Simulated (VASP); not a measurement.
# How the lattice of HfN takes up heat

HfN (space group Fm3̄m, No. 225), with a = 4.489 Å. The phonons behind the curve were computed with PBEsol in VASP by finite displacements in a 3 × 3 × 3 supercell.

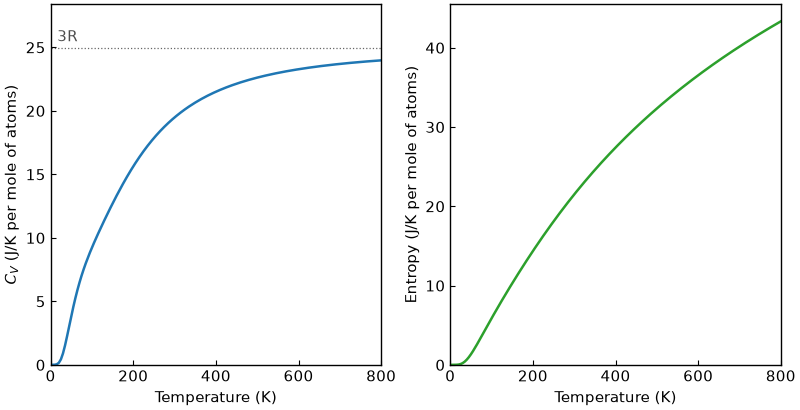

At 300 K the heat capacity is 19.5 J/K per mole of atoms, 78 % of the classical 3R = 24.9. It passes half of the classical value at 146 K. The highest phonon frequency is 556 cm⁻¹, which corresponds to 800 K: far below that temperature the stiffest modes are hardly excited. The vibrational entropy at 300 K is 21.6 J/K per mole of atoms. All of this is harmonic, at constant volume.

Cost of the run (VASP, finite displacements, PBEsol, HfN, 54 atoms, k-mesh 4×4×4, cutoff 480 eV): 75 min of wall time on 4 MPI ranks of AMD EPYC 7R43 (Zen 3), shared host.
